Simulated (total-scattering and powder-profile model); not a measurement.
# NaAg₂: the same powder, randomly packed and textured

NaAg₂, cubic, space group Fd3̄m (No. 227), with a = 7.923 Å. The lines were simulated for Cu Kα₁ radiation, once for crystallites that point in all directions alike and once for a sample with a preferred orientation. Lines that stand closer than their width are drawn as one, and each pattern is scaled to its own strongest.

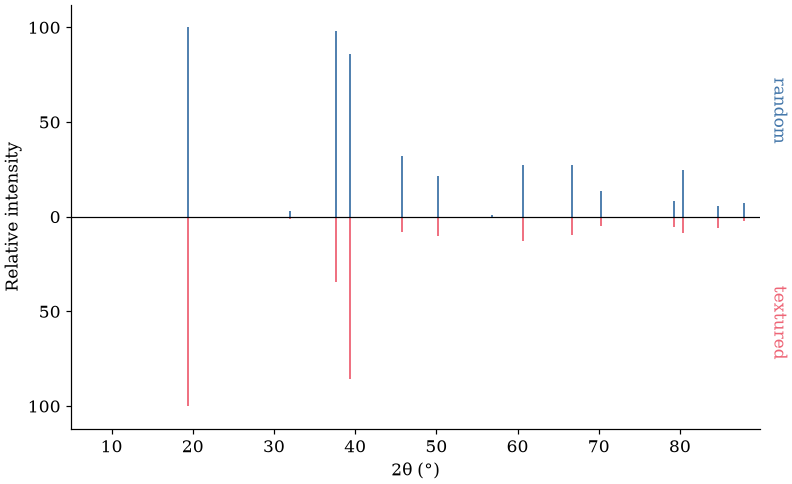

The clearest sign is the peak at 37.6°, (311): 98 % of the strongest in the random powder, 34 % in the textured one. The texture follows the March–Dollase function with parameter 0.5, under 1: crystallites lie mostly with (111) planes parallel to the sample's surface, as plates do, and reflections of planes near to them gain.
